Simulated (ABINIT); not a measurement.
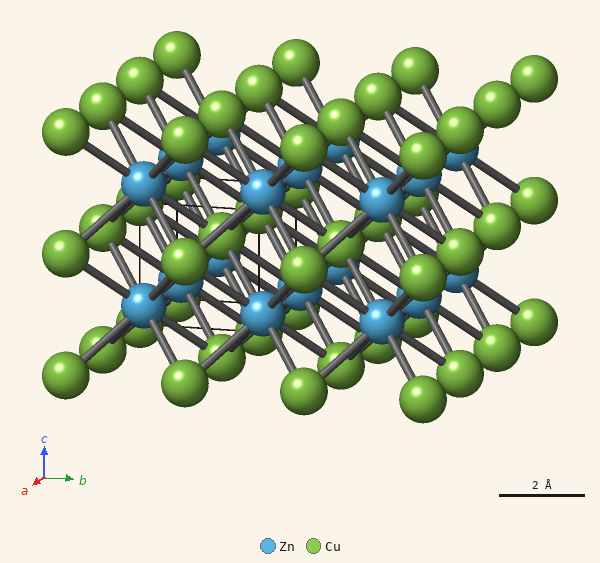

The input geometry (ball-and-stick view of the cell of the calculation, repeated 3 × 3 × 2, seen slightly off an axis). An atom can appear more than once, as a periodic image. Near neighbours in the periodic cell (some may lie outside the picture): Zn has 8 Cu at 2.55 Å; Cu has 8 Zn at 2.55 Å.

**Positron calculation of ZnCu (part 1 of 2)**

System: ZnCu (Pm-3m, 2 atoms in the cell).
Method: Kohn-Sham DFT of a periodic cell, PBEsol, JTH PAW PBE v2.0, no spin polarisation (ABINIT 10.8.3).

The structure derives from an entry of the Crystallography Open Database.

The input
```
# Datasets
ndtset 2

# Pseudopotentials
pp_dirpath "./"
pseudos "Zn.GGA_PBE-JTH.xml, Cu.GGA_PBE-JTH.xml"

# Structure
acell 5.565243437 5.565243437 5.565243437
rprim
     1.0000000000     0.0000000000     0.0000000000
     0.0000000000     1.0000000000     0.0000000000
     0.0000000000     0.0000000000     1.0000000000
ntypat 2
znucl 30 29
natom 2
typat 1 2
xred
            1/2            1/2            1/2
            0.0            0.0            0.0

# Plane-wave basis
ecut 22.0
pawecutdg 44.0

# Exchange and correlation
ixc -116133

# SCF cycle
nstep 80

# Output
iomode 3
prteig 0
prtebands 0
prtwf 0

# Dataset 1: electrons
kptopt1 1
ngkpt1 6 6 6
nshiftk1 1
shiftk1 0.0 0.0 0.0
nband1 20
occopt1 7
tsmear1 0.1 eV
tolvrs1 1.0e-10
prtden1 1

# Dataset 2: positron in the electrons' density
positron2 1
ixcpositron2 1
getden2 1
kptopt2 0
nkpt2 1
kpt2 0.0 0.0 0.0
nband2 1
occopt2 2
occ2 1.0
posocc2 1.0
toldfe2 1.0e-7
nline2 10
nnsclo2 2
optforces2 0
optstress2 0
prtden2 0
```

Run as:
```bash
abinit run.abi > log 2>&1
```

What the program printed
```
.Version 10.8.3 of ABINIT
 DATASET    1 : space group Pm -3 m (#221); Bravais cP (primitive cubic)
================================================================================
 Values of the parameters that define the memory need for DATASET  1.
     intxc =       0    ionmov =       0      iscf =      17    lmnmax =      18
     lnmax =       6     mgfft =      24  mpssoang =       3    mqgrid =    3001
     natom =       2  nloc_mem =       2    nspden =       1   nspinor =       1
    nsppol =       1      nsym =      48    n1xccc =       1    ntypat =       2
    occopt =       7   xclevel =       2
       mpw =         868          nfft =       13824          nkpt =          20
 PAW method is used; the additional fine FFT grid is defined by:
   mgfftf=        36    nfftf =     46656
================================================================================
================================================================================

 DATASET    2 : space group Pm -3 m (#221); Bravais cP (primitive cubic)
================================================================================
 Values of the parameters that define the memory need for DATASET  2.
     intxc =       0    ionmov =       0      iscf =      17    lmnmax =      18
     lnmax =       6     mgfft =      24  mpssoang =       3    mqgrid =    3001
     natom =       2  nloc_mem =       2    nspden =       1   nspinor =       1
    nsppol =       1      nsym =      48    n1xccc =       1    ntypat =       2
    occopt =       2   xclevel =       2
       mpw =         424          nfft =       13824          nkpt =           1
 PAW method is used; the additional fine FFT grid is defined by:
   mgfftf=        36    nfftf =     46656
================================================================================
================================================================================

--------------------------------------------------------------------------------
------------- Echo of variables that govern the present computation ------------
--------------------------------------------------------------------------------
 -outvars: echo values of preprocessed input variables --------
            acell      5.5652434370E+00  5.5652434370E+00  5.5652434370E+00 Bohr
              amu      6.53900000E+01  6.35460000E+01
             ecut      2.20000000E+01 Hartree
           getden1          0
           getden2          1
              ixc     -116133
           jdtset        1    2
           kptopt1          1
           kptopt2          0
         kptrlatt        6    0    0      0    6    0      0    0    6
          kptrlen1     3.33914606E+01
          kptrlen2     3.00000000E+01
            natom           2
            nband1         20
            nband2          1
           ndtset           2
            ngfft          24      24      24
          ngfftdg          36      36      36
             nkpt1         20
             nkpt2          1
            nline1          4
            nline2         10
           nnsclo1          0
           nnsclo2          2
            nstep          80
             nsym          48
           ntypat           2
           occopt1          7
           occopt2          2
        optforces1          2
        optforces2          0
        optstress1          1
        optstress2          0
        pawecutdg      4.40000000E+01 Hartree
         positron1          0
         positron2          1
           prtden1          1
           prtden2          0
        prtebands           0
           prteig           0
            prtwf           0
           shiftk1     0.00000000E+00  0.00000000E+00  0.00000000E+00
           shiftk2     5.00000000E-01  5.00000000E-01  5.00000000E-01
          spgroup         221
           toldfe1     0.00000000E+00 Hartree
           toldfe2     1.00000000E-07 Hartree
           tolvrs1     1.00000000E-10
           tolvrs2     0.00000000E+00
           tsmear1     3.67493222E-03 Hartree
           tsmear2     1.00000000E-02 Hartree
            typat      1  2
           useylm           1
           xangst      1.4724999990E+00  1.4724999990E+00  1.4724999990E+00
                       0.0000000000E+00  0.0000000000E+00  0.0000000000E+00
            xcart      2.7826217185E+00  2.7826217185E+00  2.7826217185E+00
                       0.0000000000E+00  0.0000000000E+00  0.0000000000E+00
             xred      5.0000000000E-01  5.0000000000E-01  5.0000000000E-01
                       0.0000000000E+00  0.0000000000E+00  0.0000000000E+00
            znucl       30.00000   29.00000

================================================================================

 chkinp: Checking input parameters for consistency, jdtset=   1.

 chkinp: Checking input parameters for consistency, jdtset=   2.

================================================================================
== DATASET  1 ==================================================================

--- !DatasetInfo
iteration_state: {dtset: 1, }
dimensions: {natom: 2, nkpt: 20, mband: 20, nsppol: 1, nspinor: 1, nspden: 1, mpw: 868, }
cutoff_energies: {ecut:  22.0, pawecutdg:  44.0, }
electrons: {nelect:   3.10000000E+01, charge:   0.00000000E+00, occopt:   7.00000000E+00, tsmear:   3.67493222E-03, }
meta: {optdriver: 0, ionmov: 0, optcell: 0, iscf: 17, paral_kgb: 0, }
...

 Real(R)+Recip(G) space primitive vectors, cartesian coordinates (Bohr,Bohr^-1):
 R(1)=  5.5652434  0.0000000  0.0000000  G(1)=  0.1796867  0.0000000  0.0000000
 R(2)=  0.0000000  5.5652434  0.0000000  G(2)=  0.0000000  0.1796867  0.0000000
 R(3)=  0.0000000  0.0000000  5.5652434  G(3)=  0.0000000  0.0000000  0.1796867
 Unit cell volume ucvol=  1.7236636E+02 bohr^3
 Angles (23,13,12)=  9.00000000E+01  9.00000000E+01  9.00000000E+01 degrees

 Coarse grid specifications (used for wave-functions):

 getcut: wavevector=  0.0000  0.0000  0.0000  ngfft=  24  24  24
         ecut(hartree)=     22.000   => boxcut(ratio)=   2.04245

 Fine grid specifications (used for densities):

 getcut: wavevector=  0.0000  0.0000  0.0000  ngfft=  36  36  36
         ecut(hartree)=     44.000   => boxcut(ratio)=   2.16634

--- Pseudopotential description ------------------------------------------------
- pspini: atom type   1  psp file is ./Zn.GGA_PBE-JTH.xml
 Pseudopotential format is: paw10
 basis_size (lnmax)=  6 (lmn_size= 18), orbitals=   0   0   1   1   2   2
 Spheres core radius: rc_sph= 2.30769763
 Shapefunction is SIN type: shapef(r)=[sin(pi*r/rshp)/(pi*r/rshp)]**2
 Radius for shape functions =  1.80965103
 Compensation charge density is not taken into account in XC energy/potential

- pspini: atom type   2  psp file is ./Cu.GGA_PBE-JTH.xml
 Pseudopotential format is: paw10
 basis_size (lnmax)=  6 (lmn_size= 18), orbitals=   0   0   1   1   2   2
 Spheres core radius: rc_sph= 2.00090475
 Shapefunction is SIN type: shapef(r)=[sin(pi*r/rshp)/(pi*r/rshp)]**2
 Radius for shape functions =  1.80603571
 Compensation charge density is not taken into account in XC energy/potential

   1.40917608E+03                                ecore*ucvol(ha*bohr**3)
--------------------------------------------------------------------------------

================================================================================

--- !BeginCycle
iteration_state: {dtset: 1, }
solver: {iscf: 17, nstep: 80, nline: 4, wfoptalg: 10, }
tolerances: {tolvrs: 1.00E-10, }
...

     iter   Etot(hartree)      deltaE(h)  residm     nres2
 ETOT  1  -254.27048502755    -2.543E+02 5.189E+01 4.019E+01
 ETOT  2  -263.48148968479    -9.211E+00 3.051E+00 4.650E+02
 ETOT  3  -262.30393735419     1.178E+00 1.372E+00 6.954E+01
 ETOT  4  -262.26744947271     3.649E-02 1.069E+00 5.284E+01
 ETOT  5  -262.14459677953     1.229E-01 4.243E-01 3.659E+00
 ETOT  6  -262.17331513935    -2.872E-02 1.981E-01 2.348E+00
 ETOT  7  -262.17143381001     1.881E-03 3.633E-02 2.064E+00
 ETOT  8  -262.15730122021     1.413E-02 3.727E-02 8.703E-01
 ETOT  9  -262.15728621342     1.501E-05 2.423E-02 6.653E-02
 ETOT 10  -262.15691454566     3.717E-04 9.944E-03 9.855E-03
 ETOT 11  -262.15700281473    -8.827E-05 1.536E-02 5.751E-03
 ETOT 12  -262.15700221971     5.950E-07 1.414E-03 4.827E-03
 ETOT 13  -262.15699801841     4.201E-06 1.587E-03 2.120E-03
 ETOT 14  -262.15699544865     2.570E-06 5.722E-04 9.097E-04
 ETOT 15  -262.15699505276     3.959E-07 8.683E-04 4.323E-04
 ETOT 16  -262.15699486877     1.840E-07 1.993E-04 1.203E-04
 ETOT 17  -262.15699548225    -6.135E-07 3.645E-04 2.008E-04
 ETOT 18  -262.15699514015     3.421E-07 1.312E-04 6.088E-05
 ETOT 19  -262.15699516448    -2.433E-08 1.406E-04 3.149E-05
 ETOT 20  -262.15699511275     5.173E-08 1.106E-04 2.656E-06
 ETOT 21  -262.15699510376     8.988E-09 5.312E-05 1.721E-06
 ETOT 22  -262.15699510836    -4.593E-09 6.894E-05 6.429E-08
 ETOT 23  -262.15699511263    -4.276E-09 3.745E-05 6.327E-08
 ETOT 24  -262.15699511303    -3.996E-10 6.866E-05 3.548E-08
 ETOT 25  -262.15699511312    -8.328E-11 2.947E-05 3.686E-08
 ETOT 26  -262.15699511304     7.844E-11 6.012E-05 1.550E-08
 ETOT 27  -262.15699511302     1.722E-11 2.298E-05 8.086E-09
 ETOT 28  -262.15699511300     2.314E-11 4.940E-05 1.605E-09
 ETOT 29  -262.15699511299     4.434E-12 1.816E-05 7.092E-10
 ETOT 30  -262.15699511299     2.842E-13 4.234E-05 1.420E-10
 ETOT 31  -262.15699511300    -6.025E-12 1.527E-05 5.564E-11

 At SCF step   31       nres2   =  5.56E-11 < tolvrs=  1.00E-10 =>converged.

 Cartesian components of stress tensor (hartree/bohr^3)
  sigma(1 1)=  1.71651668E-04  sigma(3 2)=  0.00000000E+00
  sigma(2 2)=  1.71651668E-04  sigma(3 1)=  0.00000000E+00
  sigma(3 3)=  1.71651668E-04  sigma(2 1)=  0.00000000E+00

--- !ResultsGS
iteration_state: {dtset: 1, }
comment   : Summary of ground state results
lattice_vectors:
- [  5.5652434,   0.0000000,   0.0000000, ]
- [  0.0000000,   5.5652434,   0.0000000, ]
- [  0.0000000,   0.0000000,   5.5652434, ]
lattice_lengths: [   5.56524,    5.56524,    5.56524, ]
lattice_angles: [ 90.000,  90.000,  90.000, ] # degrees, (23, 13, 12)
lattice_volume:   1.7236636E+02
convergence: {deltae: -6.025E-12, res2:  5.564E-11, residm:  1.527E-05, diffor: null, }
etotal    :  -2.62156995E+02
entropy   :   0.00000000E+00
fermie    :   3.48837006E-01
cartesian_stress_tensor: # hartree/bohr^3
- [  1.71651668E-04,   0.00000000E+00,   0.00000000E+00, ]
- [  0.00000000E+00,   1.71651668E-04,   0.00000000E+00, ]
- [  0.00000000E+00,   0.00000000E+00,   1.71651668E-04, ]
pressure_GPa:  -5.0502E+00
xred      :
- [  5.0000E-01,   5.0000E-01,   5.0000E-01, Zn]
- [  0.0000E+00,   0.0000E+00,   0.0000E+00, Cu]
cartesian_forces: # hartree/bohr
- [ -0.00000000E+00,  -0.00000000E+00,  -0.00000000E+00, ]
- [ -0.00000000E+00,  -0.00000000E+00,  -0.00000000E+00, ]
force_length_stats: {min:   0.00000000E+00, max:   0.00000000E+00, mean:   0.00000000E+00, }
...

 Integrated electronic density in atomic spheres:
 ------------------------------------------------
 Atom  Sphere_radius  Integrated_density
    1        2.30770         10.83736117
    2        2.00090         17.34388081

================================================================================

 ----iterations are completed or convergence reached----

 Mean square residual over all n,k,spin=   55.979E-09; max=  15.273E-06
 reduced coordinates (array xred) for    2 atoms
       0.500000000000      0.500000000000      0.500000000000
       0.000000000000      0.000000000000      0.000000000000
 rms dE/dt=  0.0000E+00; max dE/dt=  0.0000E+00; dE/dt below (all hartree)
    1       0.000000000000      0.000000000000      0.000000000000
    2       0.000000000000      0.000000000000      0.000000000000
```

Timing: the ABINIT run behind this (2 atoms in its input) took 20 s of wall time on one thread of Intel Xeon Platinum 8488C (Sapphire Rapids). The host was shared with other jobs, which can slow a run.
